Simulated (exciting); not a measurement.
# Li3BrO: the Br K edge from the Bethe–Salpeter equation, part 2 of 3

Aim: the Br K absorption edge of Li3BrO with the electron–hole interaction treated explicitly, and what each term of the kernel does.

exciting sodium; X-ray absorption, core-level Bethe-Salpeter equation, exchange and statically screened direct term, Tamm-Dancoff, all-electron LAPW+lo LDA.

So far. Step 3 (A richer basis for the empty states): Against the first ground state the total energy moves by -4 meV an atom and the gap by -0.01 eV.

### Step 4. Screening, kernels and BSE for Br atom 1

The absorber has 12 Li at 2.87 Å (cuboctahedral, site symmetry m-3m).

The input, input.xml:

```
<input>
  <title>Li3BrO</title>
  <structure speciespath="." autormt="false" epslat="1.0e-5">
    <crystal>
      <basevect>7.6647291601 0.0000000000 0.0000000000</basevect>
      <basevect>0.0000000000 7.6647291601 0.0000000000</basevect>
      <basevect>0.0000000000 0.0000000000 7.6647291601</basevect>
    </crystal>
    <species speciesfile="Br.xml" rmt="2.300">
      <atom coord="0.5000000000 0.5000000000 0.5000000000"/>
    </species>
    <species speciesfile="O.xml" rmt="1.813">
      <atom coord="0.0000000000 0.0000000000 0.0000000000"/>
    </species>
    <species speciesfile="Li.xml" rmt="1.904">
      <atom coord="0.0000000000 0.0000000000 0.5000000000"/>
      <atom coord="0.0000000000 0.5000000000 0.0000000000"/>
      <atom coord="0.5000000000 0.0000000000 0.0000000000"/>
    </species>
  </structure>
  <groundstate do="skip" xctype="LDA_PW" ngridk="4 4 4" rgkmax="7" gmaxvr="14" nempty="8" swidth="0.001" maxscl="100" epsengy="1e-5"/>
  <xs xstype="BSE" ngridk="4 4 4" ngridq="4 4 4" vkloff="0.097 0.273 0.493" rgkmax="7" nempty="29" gqmax="3" lmaxapwwf="5" lmaxemat="2" broad="0.04630" tevout="true">
    <energywindow intv="487.908 489.525" points="439"/>
    <screening screentype="full" nempty="50"/>
    <BSE xas="true" xasspecies="1" xasatom="1" xasedge="K" bsetype="singlet" nstlxas="1 25"/>
    <qpointset>
      <qpoint>0 0 0</qpoint>
    </qpointset>
    <plan>
      <doonly task="xsgeneigvec"/>
      <doonly task="writepmatxs"/>
      <doonly task="scrgeneigvec"/>
      <doonly task="scrwritepmat"/>
      <doonly task="screen"/>
      <doonly task="scrcoulint"/>
      <doonly task="exccoulint"/>
    </plan>
  </xs>
</input>
```

The input, input.xml for the last start (plan only):

```
  <plan>
    <doonly task="bse"/>
  </plan>
```

Launch:

```console
$ OMP_NUM_THREADS=1 mpirun -n 4 exciting
$ OMP_NUM_THREADS=4 exciting
```

Numbers of over 12 decimals in the logs are rounded to 6 here.

What it wrote:

```text
| EXCITING SODIUM started for task xsgeneigvec ( 301)                          =
One-shot GS runs for BSE calculations
One-shot GS runs for k+qmt/2 grids
Info(xsgeneigvec): Generating eigenvectors for Q-point      1
Info(xsgeneigvec): Generation of eigenvectors finished
| EXCITING SODIUM started for task writepmatxs ( 320)                          =
Info(writepmatxs): Momentum matrix elements finished
| EXCITING SODIUM started for task scrgeneigvec ( 401)                         =
One-shot GS runs for BSE calculations
One-shot GS runs for k+qmt/2 grids
Info(xsgeneigvec): Generating eigenvectors for Q-point      1
Using screening GS parameters.
Info(xsgeneigvec): Generation of eigenvectors finished
| EXCITING SODIUM started for task scrwritepmat ( 420)                         =
Info(writepmatxs): Momentum matrix elements finished
Info(scrwritepmat): Momentum matrix elements for screening finished
| EXCITING SODIUM started for task screen ( 430)                               =
Info(screenlauncher): Calculating screening for unshifted q-grid.
Info(screenlauncher): Number of q points:      10
Info(screenlauncher): lowest (partially)  unoccupied state:     17
Info(screenlauncher): highest (partially) occupied state  :     16
Info(screenlauncher): number of occupied states considered:   16
Info(screenlauncher): number of unoccupied states considered:   51
Info(screenlauncher): Starting loop over q-points
Info(screenlauncher): Screening for unshifted q-grid finished
Info(screenlauncher): Screening finished
| EXCITING SODIUM started for task scrcoulint ( 440)                           =
Info(scrcoulintlauncher): Setting up screened Coulomb interaction matrix W.
Info(scrcoulintlauncher): Using momentum transfer vectors from list :   1 to  1
Info(scrcoulintlauncher): Calculating screened Coulomb interaction matrix W
Info(scrcoulintlauncher): Momentum transfer list index: iqmt=  1
Info(scrcoulintlauncher): Momentum transfer: vqmtl=   0.000   0.000   0.000
Info(scrcoulintlauncher): Calculating RR block of W
Info(scrcoulint): Inspecting occupations...
Info(setranges_modxs): Number of non-reduced k-points:       64
Info(setranges_modxs): Number of states considered:       46
Info(setranges_modxs): Number of (partially) occupied states:       18
Info(setranges_modxs): Highest (partially) occupied states:       16
Info(setranges_modxs): Number of (partially) unoccupied states:       30
Info(setranges_modxs): Lowest (partially) unoccupied states:       17
Info(scrcoulint): Selecting transitions...
Info(select_transitions): Inspecting transitions in the  band interval:
  lowest occupied state:   1
  highest occupied state:   2
  lowest unoccupied state:  17
  highest unoccupied state:  41
  Opening gap with a scissor of:      0.000/H      0.000/eV
Info(select_transitions): Number of participating transitions:    3200
Info(scrcoulint): Size of file SCCLI will be about     0.077486 GB
Info(scrcoulint): Using q-grid
Info(scrcoulint): Number of reduced q-points:     10
Info(scrcoulint): Number of non-reduced q-points:     64
Info(scrcoulint): Calculating W(G1,G2,qr) fourier coefficients
Info(scrcoulint): Calculating W matrix elements
Info(scrcoulintlauncher): Screened coulomb interaction finished for iqmt=   1
| EXCITING SODIUM started for task exccoulint ( 441)                           =
Info(exccoulintlauncher): Setting up exchange interaction matrix V.
Info(exccoulintlauncher): Using momentum transfer vectors from list :   1 to  1
Info(exccoulintlauncher):Calculating exchange interaction matrix V
Info(exccoulintlauncher): Momentum transfer list index: iqmt=  1
Info(exccoulintlauncher): Momentum transfer: vqmtl=   0.000   0.000   0.000
Info(exccoulintlauncher): Calculating RR block of V
Info(exccoulint): Inspecting occupations...
Info(setranges_modxs): Number of non-reduced k-points:       64
Info(setranges_modxs): Number of states considered:       46
Info(setranges_modxs): Number of (partially) occupied states:       18
Info(setranges_modxs): Highest (partially) occupied states:       16
Info(setranges_modxs): Number of (partially) unoccupied states:       30
Info(setranges_modxs): Lowest (partially) unoccupied states:       17
Info(exccoulint): Selecting transitions...
Info(select_transitions): Inspecting transitions in the  band interval:
  lowest occupied state:   1
  highest occupied state:   2
  lowest unoccupied state:  17
  highest unoccupied state:  41
  Opening gap with a scissor of:      0.000/H      0.000/eV
Info(select_transitions): Number of participating transitions:    3200
Info(exccoulint): Size of file EXCLI will be about     0.077486 GB
Info(exccoulint): Generating plane wave matrix elements for momentum transfer iqmt=   1
  Timing (in seconds)	   :     647.652
Info(exccoulint): Generating V matrix elements
Info(exccoulint): Zeroing Coulomb potential at G+qmt index:  1
Info(exccoulintlauncher): Exchange interaction finished for iqmt=   1
| EXCITING SODIUM started for task bse ( 445)                                  =
Info(bselauncher): Init time:    0.806153
Info(bselauncher): Setting up and diagonalizing BSE Hamiltonian.
Info(bselauncher): Using momentum transfer vectors from list :   1 to  1
Info(bselauncher): Distributing qmt-points over   1 processes.
Info(bselauncher): BSE type: singlet
Info(bselauncher): Momentum transfer list index: iqmt=  1
Info(bselauncher): Momentum transfer: vqmtl=   0.000   0.000   0.000
Info(bse): Inspecting occupations...
Info(setranges_modxs): Number of non-reduced k-points:       64
Info(setranges_modxs): Number of states considered:       46
Info(setranges_modxs): Number of (partially) occupied states:       18
Info(setranges_modxs): Highest (partially) occupied states:       16
Info(setranges_modxs): Number of (partially) unoccupied states:       30
Info(setranges_modxs): Lowest (partially) unoccupied states:       17
Info(select_transitions): Inspecting transitions in the  band interval:
  lowest occupied state:   1
  highest occupied state:   2
  lowest unoccupied state:  17
  highest unoccupied state:  41
  Opening gap with a scissor of:      0.000/H      0.000/eV
Info(select_transitions): Number of participating transitions:    3200
Info(bse): Selecting transitions...
Info(bse):bsegap (eV): 13289.043682
Info(bse): Assembling BSE matrix
  RR/RA blocks of global BSE-Hamiltonian:
  Size of the Hamiltonian:    3200
  Number of k-points:      64
  Distributing matrix to   1 processes
  Local matrix shape   3200 x  3200
Info(bse): max local RAM needed for BSE matrices ~     0.152588 GB
Info(setup_bse_block): Setting up RR part of hamiltonian
Info(setup_bse_block): Singlet spin state
Info(bse): Diagonalizing RR Hamiltonian (TDA)
Info(bse): Invoking Lapack routine ZHEEVR
      3200 eigen solutions found in the interval:
         i1=       1 i2=    3200
Info(bse): Writing excition energies and oscillator strengths to text file.
Info(makespectrum_dist): Making spectrum using formula for coupling with time reversed AR basis.
Info(makespectrum_dist): Using formalism for vanishing momentum transfer.
Info(writederived): Writing quantities derived from the macroscopic dielectric function.
Info(bselauncher): Spectrum finished for iqmt=  1
Info(bselauncher): All done for BSE type singlet
```

Elapsed: 20 min, on 4 MPI ranks of Intel Xeon at 2.70GHz, shared host.

Wall time by task: xsgeneigvec 8.3 s, writepmatxs 10 s, scrgeneigvec 7 s, scrwritepmat 6.2 s, screen 2.3 min, scrcoulint 5.3 min, exccoulint 11 min, bse 44 s.

The Br K spectrum of Br atom 1 (energy from the Kohn–Sham onset, core level to the lowest empty state found on the meshes used, 13288.66 eV; the ground-state mesh sets it, and the shifted mesh has its lowest transition 0.38 eV above it; Im ε scaled to the maximum of the singlet run; cut below the end of the band set):

```csv
E (eV),Im ε
-8.0,0.03
-7.0,0.03
-6.0,0.04
-5.0,0.06
-4.0,0.08
-3.0,0.12
-2.0,0.19
-1.0,0.36
0.0,0.68
1.0,0.96
2.0,0.96
3.0,0.76
4.0,0.54
5.0,0.37
6.0,0.27
7.0,0.21
8.0,0.18
9.0,0.18
10.0,0.20
11.0,0.22
12.0,0.22
13.0,0.20
14.0,0.19
15.0,0.17
16.0,0.18
17.0,0.19
18.0,0.19
```

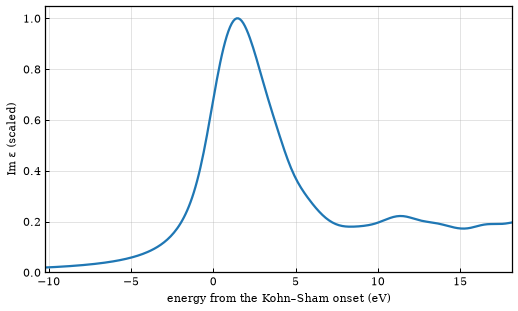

The Br K edge of Br atom 1.

Maxima (height): 1.5 eV (1.00) and 11.3 eV (0.22).

The Hamiltonian has 3200 rows. The lowest groups of eigenvalues and the brightest ones, on the scale above (the program counts from the shifted mesh's onset, 0.38 eV higher). Core spinors bring spin-forbidden partners, so dark means forbidden by spin or by symmetry, and the shifted mesh splits states that symmetry would keep together:

```csv
energy (eV),states within 10 meV,relative strength
-1.434,2,7.7e-4
-0.494,2,0.016
-0.350,2,0.021
-0.221,2,0.016
-0.197,2,0.17
-0.094,2,0.0022
0.137,2,0.43
0.465,4,0.53
0.913,4,0.85
1.396,4,1.00
1.533,6,0.31
1.571,6,0.27
```

### Step 5. Independent particles

input.xml, as its differences from that of step 4:

```diff
@@ -24,3 +24,3 @@
     <screening screentype="full" nempty="50"/>
-    <BSE xas="true" xasspecies="1" xasatom="1" xasedge="K" bsetype="singlet" nstlxas="1 25"/>
+    <BSE xas="true" xasspecies="1" xasatom="1" xasedge="K" bsetype="IP" nstlxas="1 25"/>
     <qpointset>
@@ -29,9 +29,3 @@
     <plan>
-      <doonly task="xsgeneigvec"/>
-      <doonly task="writepmatxs"/>
-      <doonly task="scrgeneigvec"/>
-      <doonly task="scrwritepmat"/>
-      <doonly task="screen"/>
-      <doonly task="scrcoulint"/>
-      <doonly task="exccoulint"/>
+      <doonly task="bse"/>
     </plan>
```

Launch:

```console
$ OMP_NUM_THREADS=4 exciting
```

What it wrote:

```text
| EXCITING SODIUM started for task bse ( 445)                                  =
Info(bselauncher): Init time:    0.740929
Info(bselauncher): Setting up and diagonalizing BSE Hamiltonian.
Info(bselauncher): Using momentum transfer vectors from list :   1 to  1
Info(bselauncher): Distributing qmt-points over   1 processes.
Info(bselauncher): BSE type: IP
Info(bselauncher): Momentum transfer list index: iqmt=  1
Info(bselauncher): Momentum transfer: vqmtl=   0.000   0.000   0.000
Info(bse): Inspecting occupations...
Info(setranges_modxs): Number of non-reduced k-points:       64
[...]
highest unoccupied state:  41
  Opening gap with a scissor of:      0.000/H      0.000/eV
Info(select_transitions): Number of participating transitions:    3200
Info(bse): Selecting transitions...
Info(bse):bsegap (eV): 13289.043682
Info(bse): IP requested, nothing much to do
Info(bse): Writing excition energies and oscillator strengths to text file.
Info(makespectrum_dist): Making spectrum using formula for coupling with time reversed AR basis.
Info(makespectrum_dist): Using formalism for vanishing momentum transfer.
Info(writederived): Writing quantities derived from the macroscopic dielectric function.
Info(bselauncher): Spectrum finished for iqmt=  1
Info(bselauncher): All done for BSE type IP
```

Elapsed: 3 s, on 4 threads.

Maxima (height): 5.0 eV (0.84) and 12.6 eV (0.28). Against the singlet run the r.m.s. difference is 71 %. Moving the earlier curve by +3.3 eV leaves 18 %. The highest maximum lies at 5.0 eV (0.84), against 1.5 eV (1.00).

### Step 6. Exchange alone

input.xml, as its differences from that of step 5:

```diff
@@ -24,3 +24,3 @@
     <screening screentype="full" nempty="50"/>
-    <BSE xas="true" xasspecies="1" xasatom="1" xasedge="K" bsetype="IP" nstlxas="1 25"/>
+    <BSE xas="true" xasspecies="1" xasatom="1" xasedge="K" bsetype="RPA" nstlxas="1 25"/>
     <qpointset>
```

Launch:

```console
$ OMP_NUM_THREADS=4 exciting
```

What it wrote:

```text
| EXCITING SODIUM started for task bse ( 445)                                  =
Info(bselauncher): Init time:    0.673523
Info(bselauncher): Setting up and diagonalizing BSE Hamiltonian.
Info(bselauncher): Using momentum transfer vectors from list :   1 to  1
Info(bselauncher): Distributing qmt-points over   1 processes.
Info(bselauncher): BSE type: RPA
Info(bselauncher): Momentum transfer list index: iqmt=  1
Info(bselauncher): Momentum transfer: vqmtl=   0.000   0.000   0.000
Info(bse): Inspecting occupations...
Info(setranges_modxs): Number of non-reduced k-points:       64
[...]
Info(setup_bse_block): Setting up RR part of hamiltonian
Info(setup_bse_block): Using RPA approximation
Info(bse): Diagonalizing RR Hamiltonian (TDA)
Info(bse): Invoking Lapack routine ZHEEVR
      3200 eigen solutions found in the interval:
         i1=       1 i2=    3200
Info(bse): Writing excition energies and oscillator strengths to text file.
Info(makespectrum_dist): Making spectrum using formula for coupling with time reversed AR basis.
Info(makespectrum_dist): Using formalism for vanishing momentum transfer.
Info(writederived): Writing quantities derived from the macroscopic dielectric function.
Info(bselauncher): Spectrum finished for iqmt=  1
Info(bselauncher): All done for BSE type RPA
```

It took 45 s on 4 threads.

Maxima (height): 5.0 eV (0.84) and 12.6 eV (0.28). The spectrum is that of the independent-particle run within 1 %.

### Step 7. Broadening

Changed against the first singlet run: half width (eV) from 1.26 to 3.78.

input.xml, as its differences from that of step 6:

```diff
@@ -21,6 +21,6 @@
   <groundstate do="skip" xctype="LDA_PW" ngridk="4 4 4" rgkmax="7" gmaxvr="14" nempty="8" swidth="0.001" maxscl="100" epsengy="1e-5"/>
-  <xs xstype="BSE" ngridk="4 4 4" ngridq="4 4 4" vkloff="0.097 0.273 0.493" rgkmax="7" nempty="29" gqmax="3" lmaxapwwf="5" lmaxemat="2" broad="0.04630" tevout="true">
+  <xs xstype="BSE" ngridk="4 4 4" ngridq="4 4 4" vkloff="0.097 0.273 0.493" rgkmax="7" nempty="29" gqmax="3" lmaxapwwf="5" lmaxemat="2" broad="0.13891" tevout="true">
     <energywindow intv="487.908 489.525" points="439"/>
     <screening screentype="full" nempty="50"/>
-    <BSE xas="true" xasspecies="1" xasatom="1" xasedge="K" bsetype="RPA" nstlxas="1 25"/>
+    <BSE xas="true" xasspecies="1" xasatom="1" xasedge="K" bsetype="singlet" nstlxas="1 25"/>
     <qpointset>
```

Launch:

```console
$ OMP_NUM_THREADS=4 exciting
```

What it wrote:

```text
| EXCITING SODIUM started for task bse ( 445)                                  =
Info(bselauncher): Init time:    0.741611
Info(bselauncher): Setting up and diagonalizing BSE Hamiltonian.
Info(bselauncher): Using momentum transfer vectors from list :   1 to  1
Info(bselauncher): Distributing qmt-points over   1 processes.
Info(bselauncher): BSE type: singlet
Info(bselauncher): Momentum transfer list index: iqmt=  1
Info(bselauncher): Momentum transfer: vqmtl=   0.000   0.000   0.000
Info(bse): Inspecting occupations...
[...]
Info(setup_bse_block): Setting up RR part of hamiltonian
Info(setup_bse_block): Singlet spin state
Info(bse): Diagonalizing RR Hamiltonian (TDA)
Info(bse): Invoking Lapack routine ZHEEVR
      3200 eigen solutions found in the interval:
         i1=       1 i2=    3200
Info(bse): Writing excition energies and oscillator strengths to text file.
Info(makespectrum_dist): Making spectrum using formula for coupling with time reversed AR basis.
Info(makespectrum_dist): Using formalism for vanishing momentum transfer.
Info(writederived): Writing quantities derived from the macroscopic dielectric function.
Info(bselauncher): Spectrum finished for iqmt=  1
Info(bselauncher): All done for BSE type singlet
```

The job ended after 44 s (4 threads).

The spectrum differs from the singlet run by 41 % r.m.s. The highest maximum lies at 1.8 eV (0.49), against 1.5 eV (1.00). Only the width of each line changes; the area stays. A table step wider than the lines misses their tops.

```csv
E (eV),first run,this run
-12.0,0.01,0.04
-11.0,0.02,0.05
-10.0,0.02,0.05
-9.0,0.02,0.06
-8.0,0.03,0.08
-7.0,0.03,0.09
-6.0,0.04,0.11
-5.0,0.06,0.13
-4.0,0.08,0.17
-3.0,0.12,0.22
-2.0,0.19,0.28
-1.0,0.36,0.35
0.0,0.68,0.42
1.0,0.96,0.47
2.0,0.96,0.49
3.0,0.76,0.47
4.0,0.54,0.42
5.0,0.37,0.37
6.0,0.27,0.31
7.0,0.21,0.27
8.0,0.18,0.25
9.0,0.18,0.23
10.0,0.20,0.22
11.0,0.22,0.21
12.0,0.22,0.20
13.0,0.20,0.19
14.0,0.19,0.19
15.0,0.17,0.18
16.0,0.18,0.17
17.0,0.19,0.17
18.0,0.19,0.16
```

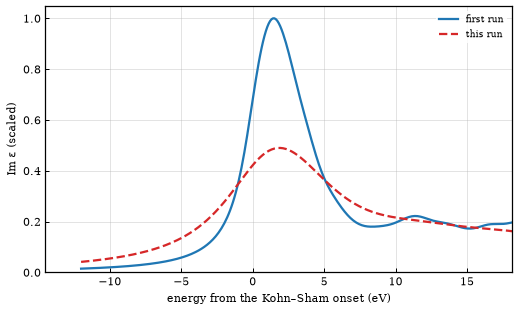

This run beside the first singlet run.

(Part 2 of 3 ends here.)

[Banner, clock and machine lines of the logs are left out without a mark of their own.]

[Logs are printed without paths, hosts, clocks, repeated set-up lines and the standing remarks that a program may print on its own settings, such as how far it seeks lower states.]

[Hosts, paths, dates, database ids (printed as entryN), source tags and the programs' standing remarks are cut or masked in the printed files.]
